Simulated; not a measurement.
# TiAl (Pm-3m): Grüneisen parameters

Wanted: mode Grüneisen parameters of TiAl (Pm-3m).

Main program and level: unnamed code; DFT PBEsol, scalar-relativistic, plane waves, PAW; PAW set soft_1.

The database entry behind the starting cell lists a temperature of 1381 K, so it need not match the best structure at ambient conditions.

## (1) The structure

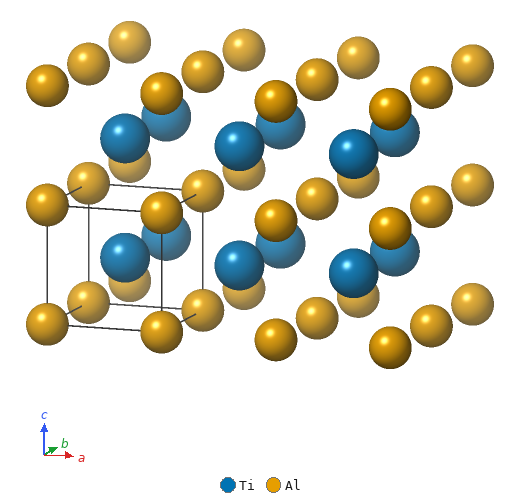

The cell as given, slightly off an axis (titanium blue, aluminium orange). 3×2×2 cells are drawn. Some periodic images of atoms are drawn too.

## (2) The dispersion

The cell comes from relaxations at this level that are not shown. Stability and thermal properties need the whole zone. Linear response on a 4×4×4 q mesh gives force constants as far as a supercell of that size would.

input.yaml

```yaml
crystal:
  lattice:
    - [3.1556724881, 0.0, 0.0]
    - [0.0, 3.1556724881, 0.0]
    - [0.0, 0.0, 3.1556724881]
  atoms:
    - { symbol: Ti, position: [0.5, 0.5, 0.5] }
    - { symbol: Al, position: [0.0, 0.0, 0.0] }
kpoints:
  mp_grid: { grid: [16, 16, 16] }
hamiltonian:
  xc: pbesol
  pseudopotentials: { kind: paw, paw: { folder: soft_1 }, xc_functional: pbe }
scf:
  occupations: { method: methfessel_paxton, width: 0.2 }
output:
  eigenvalues: true
phonons:
  method: dfpt
  qmesh: [4, 4, 4]
  temperatures: { t_max: 1000, t_step: 50 }
  qpath:
    path:
      - [[0.0, 0.0, 0.0], [0.0, 0.5, 0.0], [0.5, 0.5, 0.0], [0.0, 0.0, 0.0], [0.5, 0.5, 0.5], [0.0, 0.5, 0.0]]
      - [[0.5, 0.5, 0.5], [0.5, 0.5, 0.0]]
    npoints: 10
```

Launch:

```
dft run input.yaml --threads 4 --pin off --max-ram 10240MiB --backend cpu --events-out ev --progress --plain --runs-dir out
```

Numbers of over 12 decimals in the logs are rounded to 6 here.

Log:

```text
Engine: dft, aarch64-unknown-linux-gnu
Pseudopotentials: kind: paw
Pseudopotential: Ti, paw, valence charge 12, recommended cutoff 420 eV (normal), soft_1/Ti.paw
Pseudopotential: Al, paw, valence charge 3, recommended cutoff 420 eV (normal), soft_1/Al.paw
Functional definition: PBEsol
  exchange = pbesol_x
  correlation = pbesol_c
Crystal: 2 atoms, lattice volume = 31.425 Å³
Basis set: ecut = 420 eV, 619 PW (Γ), exchange–correlation on 48×48×48 points (8 copies of the dense FFT grid, shifted against one another)
Bands: 12, of which v1, the nominal top of the filled ones, is band 8 counted from 1 (7 counted from 0)
Symmetry: 48 space group operations
k-points: 165 of 4096
Non-local potential: Ti, projectors of the file, l = 0: 3, l = 1: 2, l = 2: 3, l = 3: 1
Non-local potential: Al, projectors of the file, l = 0: 2, l = 1: 2, l = 2: 1
PAW form: soft (Blöchl's): semilocal exchange-correlation on the pseudo side does not see the compensation charge
PAW frozen core: Ti, regenerated for the run's functional, and the local potential with it (the file was generated under x = pbe(κ = 0.804, μ = 0.219515), c = pbe(β = 0.066725))
PAW frozen core: Al, regenerated for the run's functional, and the local potential with it (the file was generated under x = pbe(κ = 0.804, μ = 0.219515), c = pbe(β = 0.066725))
PAW one-centre angular grid: Ti, 590 points (default); XC on 64 Gauss nodes
PAW one-centre angular grid: Al, 110 points (default); XC on 64 Gauss nodes
Initial density: superposition of atomic densities (chi_scale 0.1, normalization cell, long waves kept (reshape's long-wave potential 0.00 eV rms))
Initial wavefunctions: pseudopotential atomic-orbital guess
Functional: x = pbesol(κ = 0.804, μ = 0.123457), c = pbesol(β = 0.046)
SCF iter   1: F=—  HF=-2999.217555 eV  |F-HF|=—  |Δ(HF+E_count)|=         —  Δρ=4.50e-2  dr2=5.97e-1  ethr=3.10e-3  ⟨swp⟩=4.9  Hψ=9969  notcnv=0
preconditioner: auto → none  [metal: Δε(μ)=0.027 eV  Ē_g=5.681 eV  σ=0.200 eV  W_gap=0.12  n_scr=6 (ndim 8)  ℏωp=17.5 eV  f_vac=0.000  D(μ)=2.24/eV (n_scr^D=26)  sad-step TF]
SCF iter   2: F=—  HF=-2999.073208 eV  |F-HF|=—  |Δ(HF+E_count)|=   1.44e-1  S|Δr|=    0.00e0  Δρ=2.57e-2  dr2=2.04e-1  ethr=3.10e-3  ⟨swp⟩=2.0  Hψ=3898  notcnv=0  defer=13
SCF iter   3: F=—  HF=-2998.988733 eV  |F-HF|=—  |Δ(HF+E_count)|=   8.45e-2  S|Δr|=    0.00e0  Δρ=1.31e-3  dr2=4.54e-4  ethr=1.36e-3  ⟨swp⟩=2.7  Hψ=3523  notcnv=0  defer=14
SCF iter   4: F=—  HF=-2998.988650 eV  |F-HF|=—  |Δ(HF+E_count)|=   8.33e-5  S|Δr|=    0.00e0  Δρ=1.20e-4  dr2=1.67e-6  ethr=3.03e-6  ⟨swp⟩=2.3  Hψ=2699  notcnv=0  defer=14
SCF iter   5: F=—  HF=-2998.988655 eV  |F-HF|=—  |Δ(HF+E_count)|=   5.21e-6  S|Δr|=    0.00e0  Δρ=3.89e-5  dr2=3.06e-7  ethr=1.11e-8  ⟨swp⟩=2.0  Hψ=3239  notcnv=0  defer=15
SCF iter   6: F=—  HF=-2998.988655 eV  |F-HF|=—  |Δ(HF+E_count)|=   6.57e-8  S|Δr|=    0.00e0  Δρ=4.23e-6  dr2=4.76e-9  ethr=2.04e-9  ⟨swp⟩=2.0  Hψ=3053  notcnv=0  defer=15
SCF iter   7: F=-2998.988655 eV  HF=-2998.988655 eV  |F-HF|=2.27e-12  |Δ(HF+E_count)|=   1.61e-9  S|Δr|=    0.00e0  Δρ=2.02e-7  dr2=6.73e-12  ethr=1.00e-12  ⟨swp⟩=3.7  Hψ=8872  notcnv=0
the search or the solves at the SCF's close seem to have found levels that the self-consistency loop had missed (the run counts 3). By its estimate they hold under 1e-12 electrons; where the run keeps them, the occupations were computed again with them
SCF 1 converged in 7 iterations: F = -2998.988655 eV  dr2 = 6.73e-12
  greatest PAW one-centre occupation: 0.998 electrons in one spin orbital (limit 2), on the Ti atom at site 0 (counted from 0), in its partial waves of l = 0
phonons: the bands overlap, so this run is a metal and interpolates without the dipole-dipole term. If the crystal is really an insulator or semiconductor, its LO-TO splitting is missing
NSCF: frozen V_eff on 165 k-points
NSCF: frozen V_eff on 405 k-points
DFPT response loops at q = (0, 0, 0) (fractional): preconditioner auto → Kerker (q_TF=auto, 2.412 Å⁻¹) (partly filled bands, converged f_vac=0.000); β = 1.00, the filter's whole step (`scf.mixing.beta` (0.50) is not read by the response loops under this deck's `scf.mixing.preconditioner`; to damp them name `kerker` or `kerker_dos`, under which they read `scf.mixing.beta`, and type it under 1.00, their step now; both keys bind the ground state too); Broyden in place of MSR1
NSCF: frozen V_eff on 2592 k-points
DFPT response loops at q = (0, 0, 0.25) (fractional): mixed as the last ones told, above
NSCF: frozen V_eff on 1458 k-points
DFPT response loops at q = (0, 0, -0.5) (fractional): mixed as the last ones told, above
NSCF: frozen V_eff on 4608 k-points
DFPT response loops at q = (0, 0.25, 0.25) (fractional): mixed as the last ones told, above
NSCF: frozen V_eff on 2592 k-points
DFPT response loops at q = (0, 0.25, -0.5) (fractional): mixed as the last ones told, above
NSCF: frozen V_eff on 1458 k-points
DFPT response loops at q = (0, -0.5, -0.5) (fractional): mixed as the last ones told, above
NSCF: frozen V_eff on 4352 k-points
DFPT response loops at q = (0.25, 0.25, 0.25) (fractional): mixed as the last ones told, above
NSCF: frozen V_eff on 4608 k-points
DFPT response loops at q = (0.25, 0.25, -0.5) (fractional): mixed as the last ones told, above
NSCF: frozen V_eff on 2592 k-points
DFPT response loops at q = (0.25, -0.5, -0.5) (fractional): mixed as the last ones told, above
NSCF: frozen V_eff on 810 k-points
DFPT response loops at q = (-0.5, -0.5, -0.5) (fractional): mixed as the last ones told, above
SCF converged after 7 iterations
Stability not checked: this state was not tested for a lower state beside it, because cold or Methfessel-Paxton smearing, or corrected tetrahedra, fill the levels in a way that the test cannot read (fill_not_monotonic; see scf.lower_state_search)
Free energy (F): -2998.988655 eV
Harris-Foulkes:  -2998.988655 eV  (|F-HF|=2.27e-12)
Internal energy: -2998.985703 eV  (E = F + TS)
E sigma→0 (E₀):  -2998.987917 eV
Entropy (-TS):   -0.002952 eV (-1.476 meV/atom)
Fermi energy:    11.595981 eV
--- Per-component energies (eV) ---
  E_band       = -158.929500
  E_kinetic    = 305.034806
  E_local      = -1070.186515  (includes V_loc(G=0)·N_el)
  E_nonlocal   = 73.155416
  E_hartree    = 442.783773
  E_xc         = -153.318405
  E_vxc        = -175.183193  (∫ρ·V_xc dr)
  E_paw        = -1474.442480  (= ΣΔE_a)
  E_vpaw       = -177.317405  (= ΣTr[D̂ρ^β])
  E_aug_tail   = -0.000082  (compensation charges beyond the density's cutoff)
  E_ewald      = -1122.170738
  E_core_change = 0.158524  (= ΣΔE_core)
  E_smearing   = -0.002952  (= −TS)
  E_closure    = -0.000000  (closes the sum)
  Σ components = -2998.988655   (vs F -2998.988655, Δ=0.00e0)
--- Band table (eV; the first three rows and the last of 165) ---
  k-point 0: bands = [... 4 lower, 2.2419, 10.1040, 10.1040, 13.4387, 13.4387, 13.4387, 16.1127, 16.1127]
  k-point 1: bands = [... 4 lower, 2.3056, 10.0745, 10.1331, 13.3238, 13.3238, 13.4466, 15.8390, 16.2731]
  k-point 2: bands = [... 4 lower, 2.4950, 9.9575, 10.2176, 13.0460, 13.0460, 13.4692, 15.2606, 16.6887]
  k-point 164: bands = [... 4 lower, 8.4299, 8.4299, 8.4299, 12.3742, 14.5067, 14.5067, 14.5558, 14.5558]
--- Phonons (Γ-DFPT): 2 representative perturbations + reference (Σ response iterations 6) ---
  ASR residual: 1.050e-4 → 0.000e0 eV/Å²; symmetrization residual: 2.352e-6 eV/Å²
  ASR residual per site (eV/Å²): 1.05e-4 1.12e-5
  Γ frequencies (cm⁻¹): 0.00 0.00 0.00 322.98 322.98 322.98
--- Phonons (arbitrary-q DFPT): 10 irreducible q on the 4×4×4 mesh ---
  q = [0.0000, 0.0000, 0.0000] (star 1, of the zone-centre solve; hermiticity 7.11e-7, symmetrization 7.56e-13): -0.00 -0.00 -0.00 322.98 322.98 322.98
  q = [0.0000, 0.0000, 0.2500] (star 6, 4 solved perturbations in 4032 linear systems a pass and spin channel, the states on 1296 of 4096 k-point pairs; hermiticity 6.11e-7, symmetrization 2.01e-13): 112.03 112.03 127.43 304.98 305.64 305.64
  q = [0.0000, 0.0000, -0.5000] (star 3, 4 solved perturbations in 2268 linear systems a pass and spin channel, the states on 729 of 4096 k-point pairs; hermiticity 5.34e-14, symmetrization 6.28e-13): 206.28 206.28 212.30 259.58 264.68 264.68
  q = [0.0000, 0.2500, 0.2500] (star 12, 4 solved perturbations in 7056 linear systems a pass and spin channel, the states on 2304 of 4096 k-point pairs; hermiticity 4.94e-7, symmetrization 1.51e-14): -73.34 150.56 214.74 268.14 298.25 341.02
  q = [0.0000, 0.2500, -0.5000] (star 12, 6 solved perturbations on 1296 of 4096 k-point pairs; hermiticity 2.04e-7, symmetrization 1.40e-14): 70.71 107.26 210.92 272.58 322.45 325.21
  q = [0.0000, -0.5000, -0.5000] (star 3, 4 solved perturbations in 2268 linear systems a pass and spin channel, the states on 729 of 4096 k-point pairs; hermiticity 5.00e-7, symmetrization 5.41e-14): -123.39 -123.39 215.98 284.50 343.14 343.14
  q = [0.2500, 0.2500, 0.2500] (star 8, 2 solved perturbations on 2176 of 4096 k-point pairs; hermiticity 4.31e-7, symmetrization 2.68e-13): 105.75 105.75 186.93 299.91 315.96 315.96
  q = [0.2500, 0.2500, -0.5000] (star 12, 4 solved perturbations in 7056 linear systems a pass and spin channel, the states on 2304 of 4096 k-point pairs; hermiticity 4.29e-7, symmetrization 7.09e-13): 111.35 112.49 212.23 263.81 320.87 330.18
  q = [0.2500, -0.5000, -0.5000] (star 6, 4 solved perturbations in 4032 linear systems a pass and spin channel, the states on 1296 of 4096 k-point pairs; hermiticity 3.21e-7, symmetrization 2.08e-13): 64.90 64.90 222.99 261.67 314.88 314.88
  q = [-0.5000, -0.5000, -0.5000] (star 1, 2 solved perturbations on 405 of 4096 k-point pairs; hermiticity 1.60e-13, symmetrization 2.28e-12): 193.82 193.82 193.82 239.47 239.47 239.47
  sum rule: each row above includes the acoustic sum rule's correction from the zone centre's row sums; it moved no ω² by more than (0.77 cm⁻¹)²
  mesh force constants: q→R imaginary residual 4.23e-18; ASR residual 1.050e-4 → 0.000e0 eV/Å²; symmetrization residual 8.882e-15 eV/Å²
  interpolated dispersion: 62 rows × 6 modes
  density of states and harmonic sums: on the 20×20×20 q-mesh, interpolated from the force constants of a 4×4×4 supercell (no non-analytic term)
  largest difference from the sums on the solved wave vectors: F 9.83e-3 eV, S 1.91e-5 and C_V 9.21e-6 eV/K
  zero-point energy: 0.079658 eV/cell   skipped modes (ω ≤ 0): 132, of them read as no rigid motion or as one in doubt: 129 (4.348e-1 modes/cell left out, lowest -123.39 cm⁻¹)   left out of the sums: 7.25e-2 of the cell's modes: C_V's classical limit lies that fraction below 3 k_B per atom; for a crystal, a wire or a layer, F and S can be off by more, and a phonons.interpolated_qmesh denser along its periods is the remedy for the sampling
```

The job ended after 5.4 min (4 threads of Arm Neoverse V1, shared host; peak memory 2.3 GiB).

In the SCF lines HF is the Harris–Foulkes energy and dr2 the Hartree energy of the density residual, in eV; the loop may stop once dr2 is under the threshold and the program's other checks hold. Hψ counts applications of the Hamiltonian.

This step gave:

```yaml
volume_per_atom: 15.71 Å³
gap_on_the_k_mesh: 0 eV
sum_rule_residual_before_enforcement: 1.05e-4 eV/Å²
lowest_frequency_on_the_path: -123.4 cm⁻¹
point_group: m-3m
highest_frequency_on_the_path_or_at_a_solved_wavevector: 345.7 cm⁻¹
highest_optical_mode_at_the_zone_centre_no_lo_to_term: 323.0 cm⁻¹
lowest_optical_zone_centre_mode: 323.0 cm⁻¹
lowest_mode_on_the_q_mesh_acoustic_modes_at_gamma_apart: -123.4 cm⁻¹
```

Frequencies (cm⁻¹) solved at each irreducible wavevector; negative means imaginary. Frequencies by wavevector, by row:

```csv
q in reciprocal lattice units,star,mode 1,mode 2,mode 3,mode 4,mode 5,mode 6
0 0 0,1,0,0,0,323,323,323
0 0 0.25,6,112,112,127.4,305,305.6,305.6
0 0 -0.5,3,206.3,206.3,212.3,259.6,264.7,264.7
0 0.25 0.25,12,-73.3,150.6,214.7,268.1,298.2,341
0 0.25 -0.5,12,70.7,107.3,210.9,272.6,322.4,325.2
0 -0.5 -0.5,3,-123.4,-123.4,216,284.5,343.1,343.1
0.25 0.25 0.25,8,105.8,105.8,186.9,299.9,316,316
0.25 0.25 -0.5,12,111.3,112.5,212.2,263.8,320.9,330.2
0.25 -0.5 -0.5,6,64.9,64.9,223,261.7,314.9,314.9
-0.5 -0.5 -0.5,1,193.8,193.8,193.8,239.5,239.5,239.5
```

Symmetry leaves 10 wavevectors to solve. The lowest mode among them, the acoustic zeros apart, lies at q = (0, -0.5, -0.5) and is imaginary, 123.4i cm⁻¹, so the energy falls along it.

## (3) Relaxing at another volume, volume ratio 0.97

The volume is scaled by 0.97 and held; symmetry leaves nothing to relax, so this is a single point. The modes can then be followed against volume.

input.yaml, the sections that differ from step 2:

```yaml
crystal:
  lattice:
    - [3.123794829, 0.0, 0.0]
    - [0.0, 3.123794829, 0.0]
    - [0.0, 0.0, 3.123794829]
  atoms:
    - { symbol: Ti, position: [0.5, 0.5, 0.5] }
    - { symbol: Al, position: [0.0, 0.0, 0.0] }
output:
  forces: true
  stress: true
  eigenvalues: true
# kpoints, hamiltonian, scf: as in step 2
# phonons: removed
```

Log:

```text
[...]
Crystal: 2 atoms, lattice volume = 30.482 Å³
Basis set: ecut = 420 eV, 619 PW (Γ), exchange–correlation on 48×48×48 points (8 copies of the dense FFT grid, shifted against one another)
Bands: 12, of which v1, the nominal top of the filled ones, is band 8 counted from 1 (7 counted from 0)
Symmetry: 48 space group operations
[...]
k-points: 165 of 4096
[...]
--- Band table (eV; the first three rows and the last of 165) ---
  k-point 0: bands = [... 4 lower, 2.5235, 10.4437, 10.4437, 13.9259, 13.9259, 13.9259, 16.6806, 16.6806]
  k-point 1: bands = [... 4 lower, 2.5888, 10.4157, 10.4739, 13.8067, 13.8067, 13.9342, 16.4050, 16.8454]
  k-point 2: bands = [... 4 lower, 2.7833, 10.3036, 10.5619, 13.5185, 13.5185, 13.9580, 15.8211, 17.2719]
  k-point 164: bands = [... 4 lower, 8.7477, 8.7477, 8.7477, 12.9714, 15.0446, 15.0446, 15.0612, 15.0612]
[key lines of the parts left out:]
SCF converged after 6 iterations
Free energy (F): -2998.977633 eV
Fermi energy:    12.011597 eV
P = ⅓ Tr σ = 3.8416 GPa (38.416 kbar)
```

It took 1.2 s on 4 threads; peak memory 0.35 GiB.

This step gave:

```yaml
pressure: 3.842 GPa
volume_per_atom: 15.24 Å³
```

The run ends at a pressure of 3.84 GPa.

## (4) Phonons at the other volume, volume ratio 0.97

The phonons are repeated at this volume on the same k and q meshes.

input.yaml, the sections that differ from step 3:

```yaml
output:
  eigenvalues: true
phonons:
  method: dfpt
  qmesh: [4, 4, 4]
  temperatures: { t_max: 1000, t_step: 50 }
  qpath:
    path:
      - [[0.0, 0.0, 0.0], [0.0, 0.5, 0.0], [0.5, 0.5, 0.0], [0.0, 0.0, 0.0], [0.5, 0.5, 0.5], [0.0, 0.5, 0.0]]
      - [[0.5, 0.5, 0.5], [0.5, 0.5, 0.0]]
    npoints: 10
# crystal, kpoints, hamiltonian, scf: as in step 3
```

Log:

```text
[...]
Crystal: 2 atoms, lattice volume = 30.482 Å³
Basis set: ecut = 420 eV, 619 PW (Γ), exchange–correlation on 48×48×48 points (8 copies of the dense FFT grid, shifted against one another)
Bands: 12, of which v1, the nominal top of the filled ones, is band 8 counted from 1 (7 counted from 0)
Symmetry: 48 space group operations
k-points: 165 of 4096
[...]
SCF iter   1: F=—  HF=-2999.210587 eV  |F-HF|=—  |Δ(HF+E_count)|=         —  Δρ=4.57e-2  dr2=5.88e-1  ethr=3.10e-3  ⟨swp⟩=5.0  Hψ=10009  notcnv=0
[...]
SCF iter   7: F=-2998.977633 eV  HF=-2998.977633 eV  |F-HF|=1.36e-12  |Δ(HF+E_count)|=   1.49e-9  S|Δr|=    0.00e0  Δρ=1.94e-7  dr2=5.13e-12  ethr=1.00e-12  ⟨swp⟩=3.8  Hψ=8866  notcnv=0
[...]
SCF 1 converged in 7 iterations: F = -2998.977633 eV  dr2 = 5.13e-12
[...]
NSCF: frozen V_eff on 165 k-points
[...]
SCF converged after 7 iterations
[...]
Free energy (F): -2998.977633 eV
[...]
Internal energy: -2998.974762 eV  (E = F + TS)
E sigma→0 (E₀):  -2998.976915 eV
Entropy (-TS):   -0.002871 eV (-1.436 meV/atom)
Fermi energy:    12.011563 eV
[...]
--- Band table (eV; the first three rows and the last of 165) ---
  k-point 0: bands = [... 4 lower, 2.5235, 10.4437, 10.4437, 13.9259, 13.9259, 13.9259, 16.6806, 16.6806]
  k-point 1: bands = [... 4 lower, 2.5888, 10.4157, 10.4739, 13.8067, 13.8067, 13.9342, 16.4050, 16.8454]
  k-point 2: bands = [... 4 lower, 2.7833, 10.3035, 10.5619, 13.5185, 13.5185, 13.9580, 15.8211, 17.2719]
  k-point 164: bands = [... 4 lower, 8.7477, 8.7477, 8.7477, 12.9714, 15.0446, 15.0446, 15.0612, 15.0612]
[...]
ASR residual: 8.949e-5 → 0.000e0 eV/Å²; symmetrization residual: 2.773e-6 eV/Å²
  ASR residual per site (eV/Å²): 8.95e-5 9.36e-6
  Γ frequencies (cm⁻¹): 0.00 0.00 0.00 338.56 338.56 338.56
--- Phonons (arbitrary-q DFPT): 10 irreducible q on the 4×4×4 mesh ---
[...]
interpolated dispersion: 62 rows × 6 modes
[...]
```

Wall time 5.3 min (4 threads); peak memory 2.2 GiB.

This step gave:

* sum-rule residual before enforcement: 8.95e-5 eV/Å²
* lowest frequency on the path: -121.8 cm⁻¹
* highest frequency on the path or at a solved wavevector: 363.7 cm⁻¹
* highest optical mode at the zone centre (no LO-TO term): 338.6 cm⁻¹
* lowest optical zone-centre mode: 338.6 cm⁻¹
* lowest mode on the q mesh (acoustic modes at Γ apart): -121.8 cm⁻¹

Frequencies (cm⁻¹) solved at each irreducible wavevector; negative means imaginary. Frequencies by wavevector, by row:

```csv
q in reciprocal lattice units,star,mode 1,mode 2,mode 3,mode 4,mode 5,mode 6
0 0 0,1,0,0,0,338.6,338.6,338.6
0 0 0.25,6,117.6,117.6,136.2,320.1,320.1,320.2
0 0 -0.5,3,215.4,215.4,226.6,273.4,277.3,277.3
0 0.25 0.25,12,-70.7,156.7,225,281.3,311.6,358.3
0 0.25 -0.5,12,80,118,217.8,285.4,339.5,341.8
0 -0.5 -0.5,3,-121.8,-121.8,221.6,297.3,361.5,361.5
0.25 0.25 0.25,8,114.9,114.9,194.4,314.6,331.9,331.9
0.25 0.25 -0.5,12,117.4,122.2,223.6,277.1,338.1,346.1
0.25 -0.5 -0.5,6,78.7,78.7,233.2,275.7,332,332
-0.5 -0.5 -0.5,1,207.5,207.5,207.5,254.8,254.8,254.8
```

The highest optical mode at the zone centre (no LO-TO term) is 338.6 cm⁻¹, +15.6 cm⁻¹ against the base run.

(Part 1 of 2 ends here.)

[Logs are printed without paths, hosts, clocks, repeated set-up lines and the standing remarks that a program may print on its own settings, such as how far it seeks lower states.]

[Hosts, paths, dates, database ids (printed as entryN), source tags and the programs' standing remarks are cut or masked in the printed files.]
